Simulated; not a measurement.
Single-point calculation, with input and output: Ti₃Al

- system: Ti₃Al (P6₃/mmc, 8 atoms in the cell)
- method: DFT, r2SCAN, plane waves, PAW, no spin polarisation

The structure derives from an entry of the Crystallography Open Database. Figures and captions count atoms from 1; the log counts them from 0 in places.

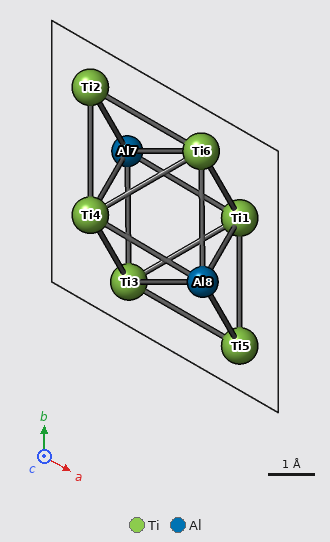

Fig. 1: The input geometry (ball-and-stick view of the cell of the calculation, along the c axis; atoms are numbered from 1 in the order of the input). An atom can appear more than once, as a periodic image.

## Input
```yaml
crystal:
  lattice:
    - [5.7469395395, 0.0, 0.0]
    - [-2.8734697697, 4.9769956352, 0.0]
    - [0.0, 0.0, 4.6311298888]
  atoms:
    - { symbol: Ti, position: [0.8297755548, 0.6595511096, 0.25] }
    - { symbol: Ti, position: [0.1702244452, 0.8297755548, 0.75] }
    - { symbol: Ti, position: [0.3404488904, 0.1702244452, 0.25] }
    - { symbol: Ti, position: [0.1702244452, 0.3404488904, 0.75] }
    - { symbol: Ti, position: [0.8297755548, 0.1702244452, 0.25] }
    - { symbol: Ti, position: [0.6595511096, 0.8297755548, 0.75] }
    - { symbol: Al, position: [0.3333333333, 0.6666666667, 0.25] }
    - { symbol: Al, position: [0.6666666667, 0.3333333333, 0.75] }
basis:
  ecutwfc: 500
kpoints:
  mp_grid: { grid: [6, 6, 8], shift: [0.5, 0.5, 0.5] }
hamiltonian:
  xc: r2scan
scf:
  occupations: { method: gaussian, width: 0.1 }
output:
  forces: true
  eigenvalues: true
  stress: true
```

Run as:
```bash
dft run input.yaml --threads 4 --pin off --max-ram 10240MiB --backend cpu --events-out ev --progress --plain --runs-dir out
```

## Output
```
Warning: crystal.symmetry: narrowed to the stabiliser of the k-point mesh — unitary ops 24 → 8; excluded 16 operations that carry a point of the 6×6×8 mesh (shift [0.5, 0.5, 0.5]) off the mesh (the run samples exactly the mesh kpoints.mp_grid names, as under crystal.symmetry.detect: false, and its converged state has the mesh's symmetry, not the crystal's; ε∞, the Born charges and the force constants of a linear response (`dielectric:` by the response, `phonons.method: dfpt`) are averaged over those of the crystal's operations that the state keeps within a tolerance, where `mesh_tensors`, `unaveraged_element` or `gamma_mean_max_change_ev_ang2` stands beside them; a row that `dielectric.field_direction` solves alone is averaged likewise, with nothing beside; a Γ-centred mesh of equal divisions is mapped onto itself by every operation and keeps the whole group, as does a half-shifted one under kpoints.further_shifts: images)
Engine: dft, x86_64-unknown-linux-gnu
Pseudopotentials: kind: paw
Pseudopotential: Ti, paw, valence charge 12, recommended cutoff 500 eV (meta_gga), Ti.paw
Pseudopotential: Al, paw, valence charge 3, recommended cutoff 500 eV (meta_gga), Al.paw
Functional definition: r2SCAN
  parameter k0 = 0.174
  parameter k1 = 0.065
  parameter a1 = 4.9479
  exchange = r2scan_x(k0 = k0, k1 = k1, a1 = a1)
  correlation = r2scan_c
Crystal: 8 atoms, lattice volume = 132.462 Å³
Basis set: ecut = 500 eV, 3389 PW (Γ), exchange–correlation on 180×180×144 points (64 copies of the dense FFT grid, shifted against one another)
Bands: 47, of which v1, the nominal top of the filled ones, is band 39 counted from 1 (38 counted from 0)
Symmetry: 8 space group operations
k-points: 48 of 288
Non-local potential: Ti, projectors of the file, l = 0: 3, l = 1: 2, l = 2: 3, l = 3: 1
Non-local potential: Al, projectors of the file, l = 0: 2, l = 1: 2, l = 2: 1
PAW form: soft (Blöchl's): semilocal exchange-correlation on the pseudo side does not see the compensation charge
PAW frozen core: Ti, regenerated for the run's functional (the file was generated under x = pbe(κ = 0.804, μ = 0.2195149727645171), c = pbe(β = 0.06672455060314922))
PAW frozen core: Al, regenerated for the run's functional (the file was generated under x = pbe(κ = 0.804, μ = 0.2195149727645171), c = pbe(β = 0.06672455060314922))
PAW one-centre angular grid: Ti, 590 points (default); XC on 160 Gauss nodes
PAW one-centre angular grid: Al, 302 points (default); XC on 160 Gauss nodes
Initial density: superposition of atomic densities (neutral atoms: chi_scale 0, normalization atom), corrected by the library's trained network
Initial wavefunctions: pseudopotential atomic-orbital guess
Functional: x = r2scan, c = r2scan; τ floored in thin density (d = 2e-4 eV/Å³)
SCF iter   1: F=—  HF=-16109.369833 eV  |F-HF|=—  |Δ(HF+E_count)|=         —  Δρ=1.53e-2  dr2=2.83e-1  dr2_τ=6.76e-2  ethr=1.77e-3  ⟨swp⟩=7.3  Hψ=9460  notcnv=0
preconditioner: auto → Kerker (q_TF=auto, 2.498 Å⁻¹)  [metal: Δε(μ)=0.044 eV  Ē_g=3.299 eV  σ=0.100 eV  W_gap=0.24  n_scr=26 (ndim 8)  ℏωp=17.7 eV  f_vac=0.000  D(μ)=3.82/eV (n_scr^D=26)]
SCF iter   2: F=—  HF=-16109.515704 eV  |F-HF|=—  |Δ(HF+E_count)|=   1.46e-1  Δρ=5.35e-3  dr2=2.94e-2  dr2_τ=3.03e-3  ethr=3.63e-4  ⟨swp⟩=2.1  Hψ=4515  notcnv=0  defer=110
SCF iter   3: F=—  HF=-16109.518442 eV  |F-HF|=—  |Δ(HF+E_count)|=   2.74e-3  Δρ=2.44e-3  dr2=5.41e-3  dr2_τ=4.27e-4  ethr=3.77e-5  ⟨swp⟩=2.0  Hψ=2700  notcnv=0  defer=110
SCF iter   4: F=—  HF=-16109.521505 eV  |F-HF|=—  |Δ(HF+E_count)|=   3.06e-3  Δρ=1.48e-3  dr2=4.94e-3  dr2_τ=2.00e-4  ethr=6.94e-6  ⟨swp⟩=2.1  Hψ=3010  notcnv=0  defer=110
SCF iter   5: F=—  HF=-16109.521179 eV  |F-HF|=—  |Δ(HF+E_count)|=   3.26e-4  Δρ=4.76e-4  dr2=4.18e-4  dr2_τ=1.76e-5  ethr=6.33e-6  ⟨swp⟩=2.0  Hψ=2662  notcnv=0  defer=110
SCF iter   6: F=—  HF=-16109.521183 eV  |F-HF|=—  |Δ(HF+E_count)|=   3.63e-6  Δρ=9.16e-5  dr2=9.37e-6  dr2_τ=4.90e-7  ethr=5.36e-7  ⟨swp⟩=2.0  Hψ=2815  notcnv=0  defer=110
SCF iter   7: F=—  HF=-16109.521156 eV  |F-HF|=—  |Δ(HF+E_count)|=   2.71e-5  Δρ=2.36e-5  dr2=6.85e-7  dr2_τ=2.92e-8  ethr=1.20e-8  ⟨swp⟩=2.0  Hψ=2981  notcnv=0  defer=110
SCF iter   8: F=-16109.521156 eV  HF=-16109.521156 eV  |F-HF|=1.42e-8  |Δ(HF+E_count)|=   1.99e-7  Δρ=5.17e-6  dr2=4.92e-8  dr2_τ=1.81e-9  ethr=1.28e-10  ⟨swp⟩=11.0  Hψ=8724  notcnv=0
SCF 1 converged in 8 iterations: F = -16109.521156 eV  dr2 = 4.92e-8
  greatest PAW one-centre occupation: 1.001 electrons in one spin orbital (limit 2), on the Ti atom at site 4 (counted from 0), in its partial waves of l = 1
```

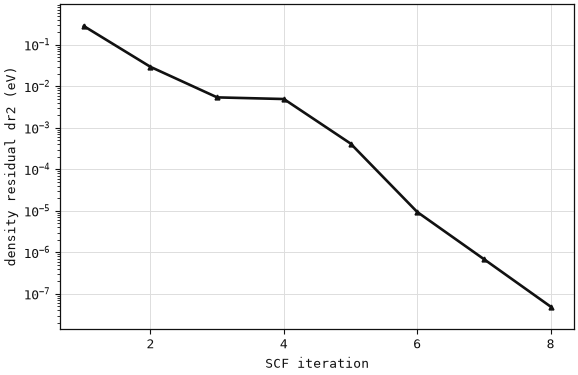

Fig. 2: Convergence of the self-consistent field: density residual dr2 against the SCF iteration. The residual falls at every step.

```
SCF converged after 8 iterations
Free energy (F): -16109.521156 eV
Harris-Foulkes:  -16109.521156 eV  (|F-HF|=1.42e-8)
Internal energy: -16109.502533 eV  (E = F + TS)
E sigma→0 (E₀):  -16109.511844 eV
Entropy (-TS):   -0.018623 eV (-2.328 meV/atom)
Fermi energy:    12.240912 eV
--- Per-component energies (eV) ---
  E_band       = -1045.402464
  E_kinetic    = 1684.960064
  E_local      = -5565.108415  (includes V_loc(G=0)·N_el)
  E_nonlocal   = 65.182014
  E_hartree    = 2331.477368
  E_xc         = -632.548316
  E_vxc        = -861.015391  (∫ρ·V_xc dr)
  E_paw        = -7288.124197  (= ΣΔE_a)
  E_vpaw       = -1089.461443  (= ΣTr[D̂ρ^β])
  E_aug_tail   = 0.000555  (compensation charges beyond the density's cutoff)
  E_vtau       = 57.095071  (kinetic-family band-sum trace: ∫τ·v_τ [+ j·A + Jᵃ·Aᵃ] dr)
  E_ewald      = -6703.700646
  E_core_change = -1.640959  (= ΣΔE_core)
  E_smearing   = -0.018623  (= −TS)
  E_closure    = 0.000000  (closes the sum)
  Σ components = -16109.521156   (vs F -16109.521156, Δ=0.00e0)
--- Forces (eV/Å), atoms counted from 1 ---
  atom   1  Ti     0.00006860     0.00831085     0.00000000
  atom   2  Ti    -0.00277575     0.00160258     0.00000000
  atom   3  Ti    -0.00716311    -0.00421484     0.00000000
  atom   4  Ti    -0.00006860    -0.00831085     0.00000000
  atom   5  Ti     0.00277575    -0.00160258     0.00000000
  atom   6  Ti     0.00716311     0.00421484     0.00000000
  atom   7  Al     0.00164458    -0.00094950     0.00000000
  atom   8  Al    -0.00164458     0.00094950     0.00000000
  max |Σ_I F_I| component: 2.60e-18 eV/Å
--- Stress (GPa, compression-positive) ---
        0.032312       0.011592       0.000000
        0.011592       0.045698       0.000000
        0.000000       0.000000      -0.038230
  P = ⅓ Tr σ = 0.0133 GPa (0.133 kbar)
--- Band table (eV; the first three rows and the last of 48) ---
  k-point 0: bands = ["-46.7285", "-46.6374", "-46.6357", "-46.6307", "-46.5864", "-46.5848", "-22.1840", "-22.1588", "-22.0498", "-22.0436", "-22.0283", "-21.9791", "-21.9733", "-21.9666", "-21.9642", "-21.8334", "-21.7528", "-21.7419", "-21.6760", "-21.6630", "-21.6024", "-21.5963", "-21.5719", "-21.5700", "4.2775", "7.0494", "9.1945", "9.3330", "9.8266", "9.9962", "10.2442", "10.5278", "10.7159", "10.9635", "10.9702", "11.1107", "11.3386", "11.7453", "12.0071", "12.1990", "13.0830", "13.1447", "13.1526", "13.2391", "13.3422", "14.1028", "14.4906"]
  k-point 1: bands = ["-46.7212", "-46.6417", "-46.6336", "-46.6281", "-46.5905", "-46.5884", "-22.1716", "-22.1563", "-22.0970", "-22.0883", "-22.0169", "-22.0141", "-21.9988", "-21.9040", "-21.9007", "-21.8150", "-21.7444", "-21.7331", "-21.7043", "-21.6714", "-21.6004", "-21.5966", "-21.5731", "-21.5712", "4.5169", "6.9529", "9.2479", "9.2836", "9.7562", "9.9104", "10.2658", "10.5625", "10.6833", "10.8914", "10.9485", "11.2828", "11.3749", "11.8696", "11.9505", "12.5172", "13.0827", "13.0967", "13.1646", "13.1733", "13.4011", "14.0821", "14.4160"]
  k-point 2: bands = ["-46.7078", "-46.6544", "-46.6267", "-46.6216", "-46.5980", "-46.5950", "-22.1581", "-22.1525", "-22.1226", "-22.1139", "-22.0620", "-22.0506", "-21.9786", "-21.8469", "-21.8302", "-21.7805", "-21.7762", "-21.7380", "-21.7216", "-21.6832", "-21.5985", "-21.5963", "-21.5757", "-21.5738", "4.9695", "6.6998", "8.9681", "9.1556", "9.7440", "9.8855", "10.4982", "10.5397", "10.8190", "11.0120", "11.0598", "11.4861", "11.5212", "11.9394", "11.9737", "12.6665", "12.8718", "12.8817", "13.0490", "13.1356", "13.6889", "14.0105", "14.2455"]
  k-point 47: bands = ["-46.6700", "-46.6611", "-46.6317", "-46.6222", "-46.6142", "-46.6047", "-22.1467", "-22.1258", "-22.0487", "-22.0343", "-22.0195", "-22.0111", "-21.8953", "-21.8850", "-21.8631", "-21.8504", "-21.7882", "-21.7692", "-21.7065", "-21.6898", "-21.6835", "-21.6763", "-21.5970", "-21.5868", "6.2776", "6.6651", "8.0944", "8.4300", "9.7939", "9.9498", "10.1602", "10.2937", "10.8040", "10.9527", "11.8340", "11.8949", "11.9284", "12.1940", "12.2901", "12.4069", "12.4380", "12.6428", "12.9512", "13.0572", "13.7768", "13.8511", "13.8876"]
```

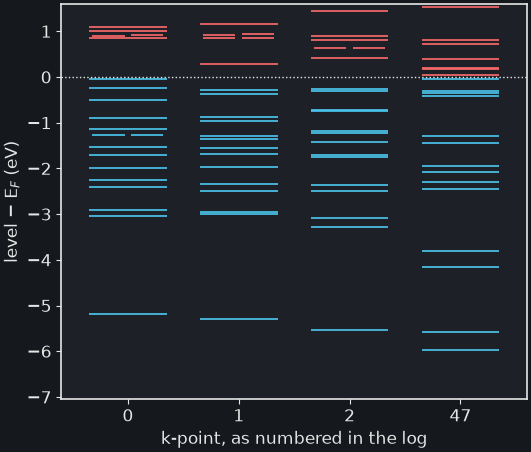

Fig. 3: Kohn–Sham levels near the Fermi level (dotted) at the few k-points that the log prints; levels within 0.02 eV of each other stand side by side. The system is metallic on the full mesh.

## Results in brief

```json
{"quantity": "outcome", "value": "converged"}
{"quantity": "space group (tolerance 0.01 Å)", "value": "P6₃/mmc (194)"}
{"quantity": "electrons treated", "value": "78"}
{"quantity": "free energy", "value": "−16109.5212 eV"}
{"quantity": "Fermi energy", "value": "12.241 eV"}
{"quantity": "gap on the k-point mesh", "value": "none (metallic)"}
{"quantity": "pressure", "value": "0.01 GPa"}
{"quantity": "largest force (length of the vector)", "value": "0.008 eV/Å"}
{"quantity": "hardware", "value": "4 threads of Intel Xeon (Granite Rapids), 32 GiB of memory available, shared host"}
{"quantity": "wall time", "value": "5 s (CPU time 19 s)"}
{"quantity": "peak memory", "value": "0.99 GiB"}
```

Settings chosen away from the usual ones: kpoints.mp_grid.shift set to [0.5, 0.5, 0.5]. Warnings of the run: the k-point mesh lowers the symmetry that the run can use.
